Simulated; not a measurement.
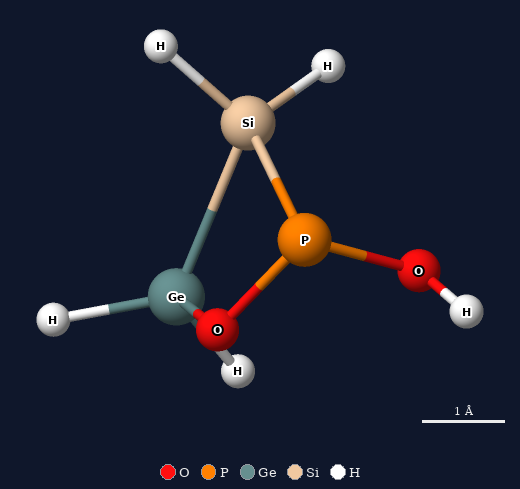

Figure 1. The structure as given in the input (ball-and-stick view, seen at a tilt). Sticks mark near contacts. Bond lengths as drawn: Ge–H 1.54 Å, Ge–O 1.84 Å, Ge–Si 2.38 Å, H–O 0.96 Å, H–Si 1.49 Å, O–P 1.64 to 1.66 Å and P–Si 2.32 Å.

# GeSiPH5O2: single-point calculation

GeSiPH5O2, SMILES OP1[O][GeH2][SiH2]1, computed with RKS BHLYP-d3bjatm/cc-pVTZ.

The geometry comes from this level: PBE0-D4/def2-TZVP.

**Log**
```
Functional definition: BHLYP
  name "BHLYP"
  cite "Becke, J. Chem. Phys. 98, 1372 (1993) doi:10.1063/1.464304"
  cite "Becke, Phys. Rev. A 38, 3098 (1988) doi:10.1103/PhysRevA.38.3098"
  cite "Lee, Yang & Parr, Phys. Rev. B 37, 785 (1988) doi:10.1103/PhysRevB.37.785"
  parameter a = 0.5
  exchange = (1 - a)*b88_x + a*exact_x
  correlation = lyp_c
4202 factors; integrals over basis functions are off by at most 4.8e-9 eV
mean field evaluation 1: about -77855.7641 eV, gradient 6.1e1 eV
mean field evaluation 2: about -77850.2584 eV, gradient 8.2e1 eV
mean field evaluation 4: about -77861.6086 eV, gradient 4.8e0 eV
mean field evaluation 8: about -77861.8869 eV, gradient 3.8e-1 eV
mean field evaluation 16: about -77861.8873 eV, gradient 9.8e-5 eV
mean field -77861.88726201 eV, -2861.3715801963 hartree, gradient 7.6e-8 eV, S^2 0.000000; 0 other end points of the search recorded, 0 dependent functions left out
reference -77861.88729412 eV, -2861.3715813763 hartree; 41, 41 occupied and 200, 200 virtual orbitals, 4202 factors
Total energy: -77862.35299588 eV, -2861.3886956001 hartree
```

This output came from the following input.

**The input**
```yaml
crystal:
  periodic: [false, false, false]
  atoms:
    - {symbol: O, position_ang: [-1.303579, 0.734091, 1.467883]}
    - {symbol: P, position_ang: [-1.407282, 0.697109, -0.189523]}
    - {symbol: O, position_ang: [-1.170867, -0.879853, -0.557084]}
    - {symbol: Ge, position_ang: [0.600289, -1.327961, -0.353236]}
    - {symbol: Si, position_ang: [0.875093, 1.039240, -0.445964]}
    - {symbol: H, position_ang: [-2.182905, 0.758906, 1.856508]}
    - {symbol: H, position_ang: [0.780677, -2.083575, 0.975886]}
    - {symbol: H, position_ang: [0.967623, -2.259137, -1.524083]}
    - {symbol: H, position_ang: [1.660473, 1.773531, 0.580352]}
    - {symbol: H, position_ang: [1.263580, 1.496550, -1.807840]}
basis:
  gaussian: {orbitals: cc-pVTZ}
hamiltonian: {xc: {name: BHLYP}, dispersion: d3bjatm}
accuracy: high
```

Launch command:
```bash
dft run in.yaml --threads 4 --pin off --events-out ev --progress --plain --max-ram 10444MiB
```

**Key numbers**

| quantity | value |
| --- | --- |
| outcome | converged |
| total energy | −77862.3530 eV |
| mean-field energy | −77861.8873 eV |
| dispersion energy | −0.4657 eV |
| SCF solution under orbital rotations | stable |
| hardware | 4 threads of Arm Neoverse V2, 23 GiB of memory available, shared host |
| wall time | 22 s (CPU time 78 s) |
| peak memory | 1.8 GiB |
